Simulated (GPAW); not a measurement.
# A GW run on WS2 (Tungstenite) in GPAW, with inputs changed

What do changed inputs do to GW on WS2 (Tungstenite)?

Calculated with GPAW 26.7.0; LDA and many-body steps on it, plane waves.

## Step 1: The starting structure

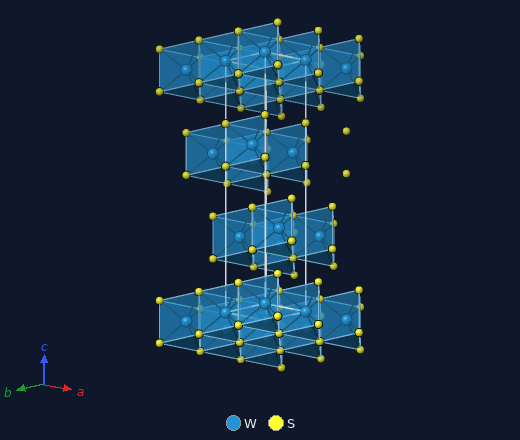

The cell as given, from a free direction (tungsten blue, sulfur yellow). 2×2×1 cells are drawn. This picture shows the conventional cell, with its axes. Bonds to atoms that aren't drawn are left out. Some periodic images of atoms are drawn too.

Coordinates:

```xyz
3
Lattice="1.5790 0.9116 6.1633 -1.5790 0.9116 6.1633 0.0000 -1.8233 6.1633" Properties=species:S:1:pos:R:3 pbc="T T T"
W     0.0000    0.0000    0.0000
S     0.0000    0.0000    4.6170
S     0.0000    0.0000    7.7473
```

The cell and positions come from the Crystallography Open Database and are kept as given unless a step says otherwise. Spin-orbit coupling is left out unless a step names it.

## Step 2: Base

This step: GPAW 26.7.0; G0W0 on LDA, plane waves, PAW.

Now the one-shot GW correction: screening in the RPA, then the self-energy of the levels asked for.

run.py reads:

```python
import json
import numpy as np
from gpaw.mpi import world
from gpaw.response.g0w0 import G0W0

gw = G0W0('full.gpw',
    filename='gw',
    kpts=[0, 1, 20, 31],
    bands=(11, 15),
    ecut=48,
    nbands=40,
    integrate_gamma='WS',
    ppa=True)
gw.calculate()
res = {mode: {k: v for k, v in r.items() if k != 'sigma_eskwn'}
       for mode, r in gw.all_results.items()}

if world.rank == 0:
    with open('result.json', 'w') as f:
        json.dump(res, f, default=lambda x: x.tolist())
```

Launch:

```console
mpirun -n 4 gpaw python run.py
```

Numbers of over 12 decimals in the logs are rounded to 6 here.

The program printed:

```text
Using integrator: PointIntegrator
FrequencyGridDescriptor(from 0.000+0.000j to 0.000+27.211j eV, 2 points)
Nonperiodic BCs:  [False False False]
Using integrator: PointIntegrator
FrequencyGridDescriptor(from 0.000+0.000j to 0.000+27.211j eV, 2 points)
Nonperiodic BCs:  [False False False]
  ___  _ _ _
 |   || | | |
 | | || | | |
 |__ ||_____|
 |___|

BZ k-points: Symmetries present (total): 6

  [... matrices ...]
216 k-points: 6 x 6 x 6 Monkhorst-Pack grid + [1/12,1/12,1/12]
32 k-points in the irreducible part of the Brillouin zone
       k-points in crystal coordinates                weights
   0:     0.00000000    0.00000000    0.00000000          1/216
   1:     0.16666667    0.00000000   -0.16666667          6/216
   2:     0.16666667    0.00000000    0.00000000          6/216
   3:     0.16666667    0.16666667   -0.16666667          6/216
   4:     0.16666667    0.16666667    0.00000000          6/216
   5:     0.16666667    0.16666667    0.16666667          2/216
   6:     0.33333333   -0.16666667   -0.16666667          6/216
   7:     0.33333333    0.00000000   -0.33333333          6/216
   8:     0.33333333    0.00000000   -0.16666667         12/216
   9:     0.33333333    0.00000000    0.00000000          6/216
          ...
  31:     0.50000000    0.50000000    0.50000000          1/216

Distributing spins, k-points and bands (1 x 4 x 4) over 4 processes
Number of blocks: 1

Quasi particle states:
k-points (IBZ indices): [0, 1, 20, 31]
Band range: (11, 15)
  [... matrices ...]
Computational parameters:
Plane wave cut-off: 48 eV
Number of bands: 40
Coulomb cutoff: None
Broadening: 0.1 eV

fxc modes: GW
Kernel: RPA
Using Godby-Needs plasmon-pole approximation:
  Fitting energy: i*E0, E0 = 1.000 Hartree
Summing all q:

Calculating screened Coulomb potential
No Coulomb truncation
FrequencyGridDescriptor(from 0.000+0.000j to 0.000+27.211j eV, 2 points)
Removing empty qpoint cache files...

Calculating chi0 body with:
    Ground state adapter containing:
    Number of spins: 1
    Number of kpoints: 216
    Number of irreducible kpoints: 32
    Number of completely occupied states: 13
    Number of partially occupied states: 13
    Occupied states memory: 6.5 M / cpu

    Linear response parametrization:
    q_c: [1.3877787807814457e-17, 1.3877787807814457e-17, 1.3877787807814457e-17]
    Number of frequency points: 2
    Planewave cutoff: 48.0
    Number of bands: 40
    Number of planewaves: 37
    Broadening (eta): 1e-06
    comm.size: 4
    kncomm.size: 4
    blockcomm.size: 1

    Memory estimate of potentially large arrays:
        chi0_wGG: 0.041779 M / cpu
Integrating chi0 body.

Symmetries of q_c:
    Direct symmetries (Uq -> q): 6
    Indirect symmetries (TUq -> q): 6
In total 12 allowed symmetries.

  [... matrices ...]
32 groups of equivalent kpoints. 85.185185% reduction.

Integral kind: response function
Integrating chi0 head and wings.

Symmetries of q_c:
    Direct symmetries (Uq -> q): 6
    Indirect symmetries (TUq -> q): 6
In total 12 allowed symmetries.

  [... matrices ...]
32 groups of equivalent kpoints. 85.185185% reduction.

Integral kind: response function wings

Calculating chi0 body with:
    Ground state adapter containing:
    Number of spins: 1
    Number of kpoints: 216
    Number of irreducible kpoints: 32
    Number of completely occupied states: 13
    Number of partially occupied states: 13
[... the further q-points ...]

Results:
f:      Occupation numbers
eps:     KS-eigenvalues [eV]
vxc:     KS vxc [eV]
exx:     Exact exchange [eV]
sigma:   Self-energies [eV]
dsigma:  Self-energy derivatives
Z:       Renormalization factors
qp:      QP-energies [eV]

k-point 0 (0): (0.000, 0.000, 0.000)                GW
band       f     eps     vxc     exx   sigma  dsigma       Z      qp
                                                                   GW
  11   1.000   7.043 -16.497 -18.603   2.630  -0.256   0.796   7.461
  12   1.000   7.345 -17.166 -18.265   1.907  -0.253   0.798   7.990
  13   0.000  10.753 -18.513 -13.705  -3.003  -0.247   0.802  12.200
  14   0.000  10.753 -18.513 -13.705  -3.003  -0.247   0.802  12.200

k-point 1 (1): (0.167, 0.000, -0.167)                GW
band       f     eps     vxc     exx   sigma  dsigma       Z      qp
                                                                   GW
  11   1.000   6.845 -16.850 -19.177   2.837  -0.259   0.794   7.250
  12   1.000   7.021 -18.353 -19.527   2.117  -0.258   0.795   7.769
[...]
k-point 2 (20): (0.500, 0.167, -0.167)                GW
band       f     eps     vxc     exx   sigma  dsigma       Z      qp
                                                                   GW
[...]
k-point 3 (31): (0.500, 0.500, 0.500)                GW
band       f     eps     vxc     exx   sigma  dsigma       Z      qp
                                                                   GW
[...]
12   1.000   8.593 -19.178 -19.471   1.392  -0.252   0.798   9.470
  13   0.000  10.869 -18.679 -13.819  -3.040  -0.250   0.800  12.326
  14   0.000  10.869 -18.679 -13.819  -3.040  -0.250   0.800  12.326
```

Wall time 3.1 min (4 MPI ranks of Arm Neoverse V1, shared host); peak memory 2.7 GiB; 13 min of CPU time.

This step gave:

```yaml
g0w0_gap_on_the_mesh: 1.304 eV
least_direct_g0w0_gap_on_the_computed_points: 2.554 eV
z_at_the_valence_top: 0.7985
z_at_the_conduction_bottom: 0.8062
starting_gap_on_the_mesh: 0.9419 eV
k_of_the_valence_top: 0.5, 0.5, 0.5
k_of_the_conduction_bottom: 0.1667, 0, -0.1667
```

The gap on the mesh goes from 0.94 eV to 1.30 eV, a correction of +0.36 eV.

## Step 3: More bands than the file holds

run.py: that of step 2 with these lines changed.

```diff
@@ -9,4 +9,4 @@
     bands=(11, 15),
-    ecut=48,
-    nbands=40,
+    ecut=64,
+    nbands=762,
     integrate_gamma='WS',
```

Launch:

```console
mpirun -n 4 gpaw python run.py
```

The program printed:

```text
Using integrator: PointIntegrator
FrequencyGridDescriptor(from 0.000+0.000j to 0.000+27.211j eV, 2 points)
Nonperiodic BCs:  [False False False]
Using integrator: PointIntegrator
FrequencyGridDescriptor(from 0.000+0.000j to 0.000+27.211j eV, 2 points)
Nonperiodic BCs:  [False False False]
  ___  _ _ _
 |   || | | |
 | | || | | |
 |__ ||_____|
 |___|

BZ k-points: Symmetries present (total): 6

  [... matrices ...]
216 k-points: 6 x 6 x 6 Monkhorst-Pack grid + [1/12,1/12,1/12]
32 k-points in the irreducible part of the Brillouin zone
       k-points in crystal coordinates                weights
   0:     0.00000000    0.00000000    0.00000000          1/216
   1:     0.16666667    0.00000000   -0.16666667          6/216
   2:     0.16666667    0.00000000    0.00000000          6/216
[...]
9:     0.33333333    0.00000000    0.00000000          6/216
          ...
  31:     0.50000000    0.50000000    0.50000000          1/216

Distributing spins, k-points and bands (1 x 4 x 4) over 4 processes
Number of blocks: 1

Quasi particle states:
k-points (IBZ indices): [0, 1, 20, 31]
Band range: (11, 15)
  [... matrices ...]
Computational parameters:
Plane wave cut-off: 64 eV
Number of bands: 762
Coulomb cutoff: None
Broadening: 0.1 eV

fxc modes: GW
Kernel: RPA
Using Godby-Needs plasmon-pole approximation:
  Fitting energy: i*E0, E0 = 1.000 Hartree
Summing all q:

Calculating screened Coulomb potential
No Coulomb truncation
FrequencyGridDescriptor(from 0.000+0.000j to 0.000+27.211j eV, 2 points)
Removing empty qpoint cache files...

Calculating chi0 body with:
    Ground state adapter containing:
    Number of spins: 1
    Number of kpoints: 216
    Number of irreducible kpoints: 32
    Number of completely occupied states: 13
    Number of partially occupied states: 13
    Occupied states memory: 6.5 M / cpu

    Linear response parametrization:
    q_c: [1.3877787807814457e-17, 1.3877787807814457e-17, 1.3877787807814457e-17]
    Number of frequency points: 2
    Planewave cutoff: 64.0
    Number of bands: 762
    Number of planewaves: 51
    Broadening (eta): 1e-06
    comm.size: 4
    kncomm.size: 4
    blockcomm.size: 1

    Memory estimate of potentially large arrays:
        chi0_wGG: 0.079376 M / cpu
Integrating chi0 body.

Symmetries of q_c:
    Direct symmetries (Uq -> q): 6
    Indirect symmetries (TUq -> q): 6
In total 12 allowed symmetries.

  [... matrices ...]
32 groups of equivalent kpoints. 85.185185% reduction.

Integral kind: response function

--- the script ended with ---
AssertionError: Increase GS-nbands or decrease chi0-nbands!
```

Elapsed: 13 s, on 4 MPI ranks; peak memory 1.1 GiB.

The run stopped with an error after 13 s.

The program's words: AssertionError: Increase GS-nbands or decrease chi0-nbands!

The fault put into this input: more bands than the file holds.

## Step 4: Side by side

Times are wall times on 4 MPI ranks of Arm Neoverse V1, shared host, good to a factor of about two.

| run | mesh | bands | screening cutoff (eV) | DFT gap (eV) | gap on the mesh (eV) | direct (eV) | time |
| --- | --- | --- | --- | --- | --- | --- | --- |
| base | 6×6×6 | 40 | 48 | 0.942 | 1.304 | 2.554 | 3.1 min |

## Step 5: Summary of results

```json
{
  "base": "1.304 eV",
  "known limits": "not at the basis limit; no spin-orbit coupling"
}
```

**Reading.** Bands and cutoff are finite, so the gap is not at the basis limit. The miss can reach some tenths of an eV and take either sign; the mesh is an error of its own. These stock PAW sets were not made for GW; the filled d or f shell of W lies in the frozen core, which bears on start and correction. The many-body steps are scalar-relativistic: spin-orbit coupling is not in them.

[Paths, hosts, dates, memory and timing lines, banners, echoed tables and standing remarks are left out of the program output.]

[Logs are printed without paths, hosts, clocks, repeated set-up lines and the standing remarks that a program may print on its own settings, such as how far it seeks lower states.]

[Runs of the session that timed out or met a known fault of the program may be left out.]

[Hosts, paths, dates, database ids (printed as entryN), source tags and the programs' standing remarks are cut or masked in the printed files.]
